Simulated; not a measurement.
# Band extrema and thermoelectric coefficients of Bi2Se3 (Paraguanajuatite), part 2 of 3

Wanted: the gap, valleys, effective masses and constant-relaxation-time transport of Bi2Se3 (Paraguanajuatite).

DFT PBEsol, scalar-relativistic, plane waves, PAW.

So far, gap on the ground-state mesh (eV): step 2 (a first look on a coarse mesh) 0.144; step 3 (relaxing the structure) 0.123; step 4 (tighter thresholds) 0.122. The relaxed cell has a = 4.130, c = 28.615 Å (conventional setting).

## 5. Bands over the whole zone

Transport needs the bands over the whole zone. They are solved at fixed density on 12×12×12 points, with empty bands.

Contents of input.yaml:

```yaml
crystal:
  lattice:
    - [2.06510873, 1.1922910811, 9.53835432]
    - [-2.06510873, 1.1922910811, 9.53835432]
    - [0.0, -2.3845821623, 9.53835432]
  atoms:
    - { symbol: Bi, position: [0.4002414184, 0.4002414184, 0.4002414184] }
    - { symbol: Bi, position: [0.5997585816, 0.5997585816, 0.5997585816] }
    - { symbol: Se, position: [1.0, 0.0, 0.0] }
    - { symbol: Se, position: [0.2116489415, 0.2116489415, 0.2116489415] }
    - { symbol: Se, position: [0.7883510585, 0.7883510585, 0.7883510585] }
kpoints:
  mp_grid: { grid: [12, 12, 12] }
  band_path:
    path:
      - [[0.0, 0.0, 0.0], [0.5, 0.0, 0.0], [0.5, 0.17708328, -0.17708328]]
      - [[0.82291672, 0.5, 0.17708328], [0.5, 0.5, 0.5], [0.0, 0.0, 0.0], [0.33854164, 0.0, -0.33854164]]
      - [[0.66145836, 0.33854164, 0.0], [0.5, 0.5, 0.0], [0.66145836, 0.66145836, 0.17708328], [0.5, 0.5, 0.5]]
    npoints: 8
hamiltonian:
  xc: pbesol
scf:
  occupations: { method: gaussian, width: 0.01 }
  n_extra_bands: 11
output:
  eigenvalues: true
  boltztrap: { nscf_kmesh: [12, 12, 12] }
checkpoint:
  read: start.run
  write: ck
  compress: false
  write_wavefunctions: false
  write_every: 100000
```

The run is started by

```
$ dft run input.yaml --threads 16 --pin off --max-ram 61440MiB --backend cuda --events-out ev --progress --plain --runs-dir out
```

Numbers of over 12 decimals in the logs are rounded to 6 here.

The program printed:

```text
Warning: checkpoint.read: basis.xc_grid differs: saved 2, current 1 (points along each axis for each point of the dense box; where the key is left out runs that use forces, runs that use the stress, dielectric runs by a finite field, finite-displacement phonons, runs of phonons.displacement_patterns under a GGA or a meta-GGA, phonons by method: dfpt, dielectric runs by the response, runs on support functions, runs on [...]
[...]
GPU FFT provider: cuFFT
GPU libraries: cuBLAS 13.8.1, cuFFT 12.4.0, cuSOLVER 12.3.2
[...]
Crystal: 5 atoms, lattice volume = 140.913 Å³
Basis set: ecut = 420 eV, 2731 PW (Γ), FFT grids on a1−a3, a2−a3, a3
Bands: 50, of which v1, the nominal top of the filled ones, is band 39 counted from 1 (38 counted from 0)
Symmetry: 12 space group operations
[...]
k-points: 189 of 1728
[...]
GPU buffer pool allocated for 64800 grid points (all kernels)
[...]
SCF iter   1: F=—  HF=-40758.514709 eV  |F-HF|=—  |Δ(HF+E_count)|=         —  Δρ=1.79e-7  dr2=2.15e-11  ethr=4.52e-8  ⟨swp⟩=4.5  Hψ=72155  notcnv=0  defer=1
eigensolver tolerance schedule: the retry pair's looser diagonalisation over-reported the residual by 1637229.12 of it (diagonalisation noise at an unbounded share of the residual, at the tolerance the schedule requests for it); recorded, not acted on — ethr = c·dr2/N_el stays at c = 1.0e-1
[...]
SCF iter   2: F=-40758.514716 eV  HF=-40758.514716 eV  |F-HF|=7.28e-12  |Δ(HF+E_count)|=   7.43e-6  Δρ=1.12e-7  dr2=2.13e-11  ethr=1.00e-12  ⟨swp⟩=8.3  Hψ=44236  notcnv=0
SCF 1 converged in 2 iterations: F = -40758.514716 eV  dr2 = 2.13e-11
[...]
NSCF: frozen V_eff on 67 k-points, pencils in batches of 32, up to order 220
[...]
SCF converged after 2 iterations
Free energy (F): -40758.514716 eV
[...]
Internal energy: -40758.514716 eV  (E = F + TS)
E sigma→0 (E₀):  -40758.514716 eV
Fermi energy:    9.120735 eV
[...]
--- Band table (eV; the first three rows and the last of 189) ---
  k-point 0: bands = [... 35 lower, 7.2094, 7.8266, 7.8266, 9.0598, 9.1817, 10.3930, 10.3930, 11.1421, ... 7 higher]
  k-point 1: bands = [... 35 lower, 7.5274, 7.6893, 7.7859, 8.6224, 9.7701, 10.6261, 10.6365, 11.3950, ... 7 higher]
  k-point 2: bands = [... 35 lower, 7.7095, 7.7306, 7.9249, 8.3583, 10.3807, 10.7788, 11.0828, 11.2212, ... 7 higher]
  k-point 188: bands = [... 35 lower, 7.5015, 7.6264, 7.6264, 8.5299, 9.6729, 10.7032, 10.7032, 11.0595, ... 7 higher]
```

The job ended after 2.6 s (1 × NVIDIA GB200 with 16 threads of Arm Neoverse V2, shared host; peak memory 1.2 GiB).

The electronic bands at the labelled points (eV, zero at the Fermi level of the run; v1 is the highest filled band, c1 the lowest empty one):

```
    point     v4     v3     v2     v1    c1    c2    c3    c4
        Γ  -1.91  -1.29  -1.29  -0.06  0.06  1.27  1.27  2.02
        L  -3.08  -2.29  -1.33  -0.64  0.70  1.78  2.87  3.02
       B1  -2.76  -2.01  -1.17  -0.80  1.50  2.10  2.75  3.69
jump to B  -2.76  -2.01  -1.17  -0.80  1.50  2.10  2.75  3.69
        Z  -1.62  -1.49  -1.49  -0.59  0.55  1.58  1.58  1.94
        Γ  -1.91  -1.29  -1.29  -0.06  0.06  1.27  1.27  2.02
        X  -3.12  -1.86  -1.34  -0.78  1.51  2.40  2.48  3.94
jump to Q  -3.12  -1.86  -1.34  -0.78  1.51  2.40  2.48  3.94
        F  -2.02  -1.99  -1.76  -1.10  1.20  1.83  2.46  2.90
       P1  -2.53  -1.63  -1.50  -1.25  1.20  1.89  2.22  2.87
        Z  -1.62  -1.49  -1.49  -0.59  0.55  1.58  1.58  1.94
```

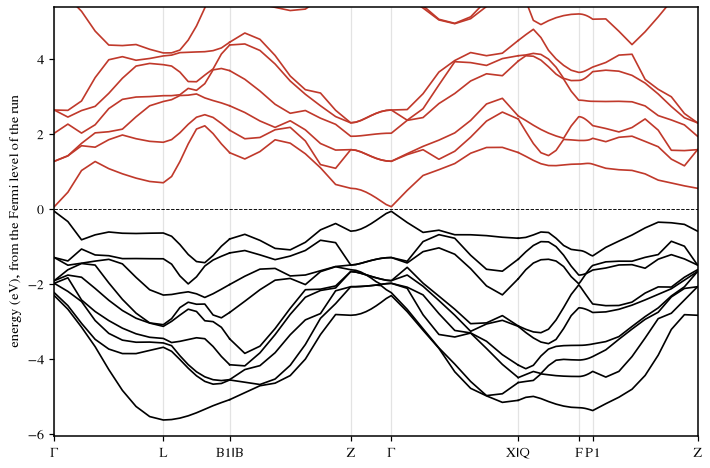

Electronic bands along the path; lines of filled and empty bands in two colours.

The path shows a direct gap of 0.12 eV (valence top at Γ, conduction bottom at Γ).

## 6. Search between mesh points

An extremum need not lie on a mesh point. Small steps around each candidate give slope and curvature, and a Newton step moves towards the true extremum.

input.yaml, the sections that differ from step 5:

```yaml
kpoints:
  mp_grid: { grid: [12, 12, 12] }
output:
  eigenvalues: true
  eigenstates:
    kpoints:
      - [0.166666667, 0.166666667, -0.5]
      - [0.190910138, 0.142423195, -0.5]
      - [0.180663641, 0.180663641, -0.527993949]
      - [0.278642765, 0.278642765, -0.388023901]
      - [0.193706745, 0.159421299, -0.519794711]
      - [0.173912034, 0.139626588, -0.480205289]
      - [0.262988448, 0.228703002, -0.420820941]
      - [0.104630331, 0.070344885, -0.579179059]
      [... 30 more points cut here ...]
# crystal, hamiltonian, scf, checkpoint: as in step 5
```

The program printed:

```text
[...]
GPU FFT provider: cuFFT
GPU libraries: cuBLAS 13.8.1, cuFFT 12.4.0, cuSOLVER 12.3.2
[...]
Crystal: 5 atoms, lattice volume = 140.913 Å³
Basis set: ecut = 420 eV, 2731 PW (Γ), FFT grids on a1−a3, a2−a3, a3
Bands: 50, of which v1, the nominal top of the filled ones, is band 39 counted from 1 (38 counted from 0)
Symmetry: 12 space group operations
[...]
k-points: 189 of 1728
[...]
GPU buffer pool allocated for 64800 grid points (all kernels)
[...]
SCF iter   2: F=-40758.514716 eV  HF=-40758.514716 eV  |F-HF|=7.28e-12  |Δ(HF+E_count)|=   7.43e-6  Δρ=1.12e-7  dr2=2.13e-11  ethr=1.00e-12  ⟨swp⟩=8.3  Hψ=44236  notcnv=0
SCF 1 converged in 2 iterations: F = -40758.514716 eV  dr2 = 2.13e-11
[...]
SCF converged after 2 iterations
Free energy (F): -40758.514716 eV
[...]
Internal energy: -40758.514716 eV  (E = F + TS)
E sigma→0 (E₀):  -40758.514716 eV
Fermi energy:    9.120735 eV
[...]
--- Band table (eV; the first three rows and the last of 189) ---
  k-point 0: bands = [... 35 lower, 7.2094, 7.8266, 7.8266, 9.0598, 9.1817, 10.3930, 10.3930, 11.1421, ... 7 higher]
  k-point 1: bands = [... 35 lower, 7.5274, 7.6893, 7.7859, 8.6224, 9.7701, 10.6261, 10.6365, 11.3950, ... 7 higher]
  k-point 2: bands = [... 35 lower, 7.7095, 7.7306, 7.9249, 8.3583, 10.3807, 10.7788, 11.0828, 11.2212, ... 7 higher]
  k-point 188: bands = [... 35 lower, 7.5015, 7.6264, 7.6264, 8.5299, 9.6729, 10.7032, 10.7032, 11.0595, ... 7 higher]
```

Run time: 2.5 s. Hardware: 1 × NVIDIA GB200 with 16 threads; peak memory 1.1 GiB.

## 7. Search between mesh points

input.yaml, the sections that differ from step 6:

```yaml
output:
  eigenvalues: true
  eigenstates:
    kpoints:
      - [0.191278315, 0.191278315, -0.506387354]
      - [0.199359472, 0.183197158, -0.506387354]
      - [0.195943973, 0.195943973, -0.51571867]
      - [0.228603681, 0.228603681, -0.469061987]
      - [0.200291675, 0.188863193, -0.512985591]
      - [0.193693438, 0.182264956, -0.499789116]
      - [0.223385576, 0.211957094, -0.479994334]
      - [0.170599537, 0.159171055, -0.532780373]
      [... 30 more points cut here ...]
# crystal, kpoints, hamiltonian, scf, checkpoint: as in step 6
```

The program printed:

```text
[...]
GPU FFT provider: cuFFT
GPU libraries: cuBLAS 13.8.1, cuFFT 12.4.0, cuSOLVER 12.3.2
[...]
Crystal: 5 atoms, lattice volume = 140.913 Å³
Basis set: ecut = 420 eV, 2731 PW (Γ), FFT grids on a1−a3, a2−a3, a3
Bands: 50, of which v1, the nominal top of the filled ones, is band 39 counted from 1 (38 counted from 0)
Symmetry: 12 space group operations
[...]
k-points: 189 of 1728
[...]
--- Band table (eV; the first three rows and the last of 189) ---
  k-point 0: bands = [... 35 lower, 7.2094, 7.8266, 7.8266, 9.0598, 9.1817, 10.3930, 10.3930, 11.1421, ... 7 higher]
  k-point 1: bands = [... 35 lower, 7.5274, 7.6893, 7.7859, 8.6224, 9.7701, 10.6261, 10.6365, 11.3950, ... 7 higher]
  k-point 2: bands = [... 35 lower, 7.7095, 7.7306, 7.9249, 8.3583, 10.3807, 10.7788, 11.0828, 11.2212, ... 7 higher]
  k-point 188: bands = [... 35 lower, 7.5015, 7.6264, 7.6264, 8.5299, 9.6729, 10.7032, 10.7032, 11.0595, ... 7 higher]
[key lines of the parts left out:]
SCF converged after 2 iterations
Free energy (F): -40758.514716 eV
Fermi energy:    9.120735 eV
```

It took 3.8 s on 1 × NVIDIA GB200 with 16 threads; peak memory 1.1 GiB; 6.1 s of CPU time.

## 8. Effective masses

Central differences along 13 directions give the curvature at each extremum. Two step lengths are used, which the caption names.

input.yaml, the sections that differ from step 7:

```yaml
output:
  eigenvalues: true
  eigenstates:
    kpoints:
      - [0.0, 0.0, 0.0]
      - [0.002629378, -0.002629378, 0.0]
      - [0.001518072, 0.001518072, -0.003036144]
      - [0.01214461, 0.01214461, 0.01214461]
      - [0.00293269, -0.000785812, -0.002146878]
      - [0.000785812, -0.00293269, 0.002146878]
      - [0.010446787, 0.006728285, 0.008587536]
      - [-0.006728285, -0.010446787, -0.008587536]
      [... 257 more points cut here ...]
# crystal, kpoints, hamiltonian, scf, checkpoint: as in step 7
```

The program printed:

```text
[...]
GPU FFT provider: cuFFT
GPU libraries: cuBLAS 13.8.1, cuFFT 12.4.0, cuSOLVER 12.3.2
[...]
Crystal: 5 atoms, lattice volume = 140.913 Å³
Basis set: ecut = 420 eV, 2731 PW (Γ), FFT grids on a1−a3, a2−a3, a3
Bands: 50, of which v1, the nominal top of the filled ones, is band 39 counted from 1 (38 counted from 0)
Symmetry: 12 space group operations
[...]
k-points: 189 of 1728
[...]
GPU buffer pool allocated for 64800 grid points (all kernels)
[...]
SCF iter   2: F=-40758.514716 eV  HF=-40758.514716 eV  |F-HF|=7.28e-12  |Δ(HF+E_count)|=   7.43e-6  Δρ=1.12e-7  dr2=2.13e-11  ethr=1.00e-12  ⟨swp⟩=8.3  Hψ=44236  notcnv=0
SCF 1 converged in 2 iterations: F = -40758.514716 eV  dr2 = 2.13e-11
[...]
SCF converged after 2 iterations
Free energy (F): -40758.514716 eV
[...]
Internal energy: -40758.514716 eV  (E = F + TS)
E sigma→0 (E₀):  -40758.514716 eV
Fermi energy:    9.120735 eV
[...]
--- Band table (eV; the first three rows and the last of 189) ---
  k-point 0: bands = [... 35 lower, 7.2094, 7.8266, 7.8266, 9.0598, 9.1817, 10.3930, 10.3930, 11.1421, ... 7 higher]
  k-point 1: bands = [... 35 lower, 7.5274, 7.6893, 7.7859, 8.6224, 9.7701, 10.6261, 10.6365, 11.3950, ... 7 higher]
  k-point 2: bands = [... 35 lower, 7.7095, 7.7306, 7.9249, 8.3583, 10.3807, 10.7788, 11.0828, 11.2212, ... 7 higher]
  k-point 188: bands = [... 35 lower, 7.5015, 7.6264, 7.6264, 8.5299, 9.6729, 10.7032, 10.7032, 11.0595, ... 7 higher]
```

Elapsed: 2.6 s, on 1 × NVIDIA GB200 with 16 threads; peak memory 1.3 GiB.

Numbers from this step:

* gap: 0.1219 eV
* least direct gap at the extrema: 0.1219 eV

Principal masses from central differences at 0.008 and 0.03 1/Å; none where several bands meet, where no mass tensor could be fitted or where the gap at the point is too small for a parabola; further search points (duplicates, points on the flank of a listed extremum, points without a mass tensor) are left out. Band extrema:

```
      band             point      k1      k2      k3  valleys in the zone  degeneracy  E - E_VBM (eV)  direct gap there (eV)  m1 (m_e)  m2 (m_e)  m3 (m_e)  DOS mass of one valley (m_e)  conductivity mass (m_e)  non-parabolicity (1/eV)
conduction           (0,0,0)       0       0       0                    1           1          0.1219                 0.1219    0.0786    0.0897    0.0897                        0.0859                   0.0857                      3.9
conduction  (0.18,0.18,0.49)  0.1818  0.1818  0.4856                    6           1          0.7278                  1.064     0.107     0.152     0.542                         0.207                    0.169                      1.1
conduction        (0,0,-0.5)       0       0    -0.5                    3           1          0.7606                   1.34    0.0955      0.15      3.77                         0.378                    0.173                     0.99
   valence           (0,0,0)       0       0       0                    1           1               0                 0.1219     0.078     0.143     0.143                         0.117                    0.112                      5.8
```

Cartesian directions of the cell. Directional masses, by row:

```
      band             point  branch from the edge  offset from the edge (eV)  m along 100 (m_e)  m along 010 (m_e)  m along 001 (m_e)  m along 110 (m_e)  m along 101 (m_e)  m along 011 (m_e)  m along 111 (m_e)
conduction           (0,0,0)                     1                          0             0.0896             0.0896             0.0783             0.0896             0.0839             0.0841             0.0856
conduction  (0.18,0.18,0.49)                     1                          0              0.107              0.509              0.155              0.177              0.127              0.289              0.184
conduction        (0,0,-0.5)                     1                          0             0.0954                2.4              0.154              0.183              0.118              0.404              0.195
   valence           (0,0,0)                     1                          0              0.143              0.143             0.0777              0.143              0.101              0.101              0.112
```

The refined gap is 0.122 eV, within a few meV of the value on the ground-state mesh. Spin–orbit coupling is left out, and with these heavy atoms it can move the edges and change the masses.

(Part 2 of 3 ends here.)

[Launcher and loader lines and one remark on files are left out of these logs.]

[Logs are printed without paths, hosts, clocks, repeated set-up lines and the standing remarks that a program may print on its own settings, such as how far it seeks lower states.]

[Hosts, paths, dates, database ids (printed as entryN), source tags and the programs' standing remarks are cut or masked in the printed files.]
